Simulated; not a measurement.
# Infrared lines of EuS

EuS, cubic, space group Fm3̄m (No. 225); a = 5.914 Å. The modes were computed with PBE+D3(BJ)+U by density-functional perturbation theory on 4 × 4 × 4 wavevectors (a plane-wave cutoff of 420 eV and 12 × 12 × 12 k-points), at the computed lattice constants. Each line is drawn with a width of 8 cm⁻¹, chosen for the plot; the lines are those of transverse modes, and the longitudinal ones of polar modes lie higher.

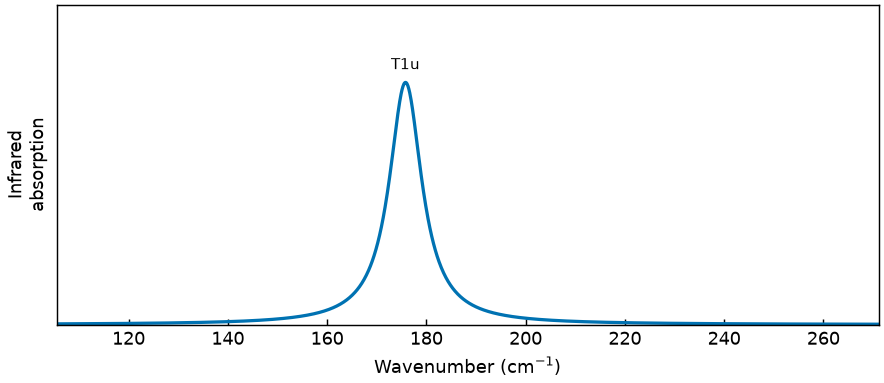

With two atoms in the primitive cell there are 3 optical modes. The two transverse ones lie at 175.8 cm⁻¹; the longitudinal one is lifted by its electric field.

The run is spin-polarised and ferromagnetic; other magnetic orders weren't compared here.

The run (DFPT phonons, PBE+U+D3(BJ), spin-polarised, EuS, 2 atoms, k-mesh 12×12×12, cutoff 420 eV, q-mesh 4×4×4) took 17 min on 4 threads of Intel Xeon at 2.70GHz, shared host.
